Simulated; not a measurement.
# Which transitions make the dielectric constant of BP?

BP, cubic, space group F4̄3m (No. 216), a = 4.538 Å. The program computed the response with LDA, from independent transitions between the bands, on a mesh of 12 × 12 × 12 k-points with the bands interpolated in between, with Gaussian lines of 0.17 eV full width.

All transitions between bands add to the electrons' share of the dielectric constant, ε∞, each weighted by the inverse of its energy.

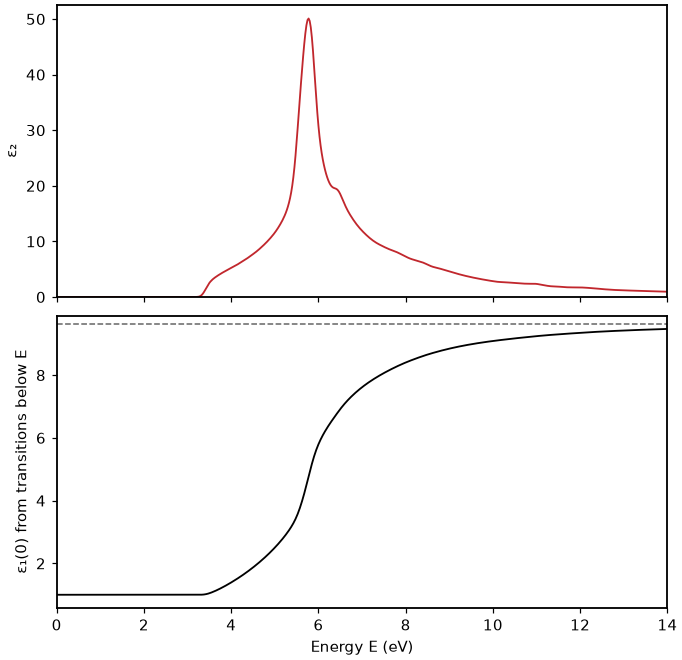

The lower curve adds up the transitions by ε₁(0) = 1 + (2/π) ∫ ε₂(E)/E dE, from zero to the energy on the axis. The dashed line marks where the run's own curve of ε₁ starts, 9.64. Half of what exceeds 1 is reached at 5.9 eV; transitions above 8 eV add 1.24. The integral ends at 9.47, so a small part comes from transitions beyond the plot. Weighted with E instead of 1/E, the same integral counts electrons: up to 14 eV it comes to 6.0 electrons for each BP.

Local fields, left out here, as a rule lower ε∞. Excitons are missing, so measured absorption is stronger near its onset. Since LDA tends to underestimate gaps, a measured ε∞ is probably lower.

Run time: 3.3 s on 4 threads of AMD EPYC 7B13 (Zen 3), shared host (SCF, optical response and bands, LDA, BP, 2 atoms, k-mesh 8×8×8, cutoff 420 eV, dense mesh 12×12×12).
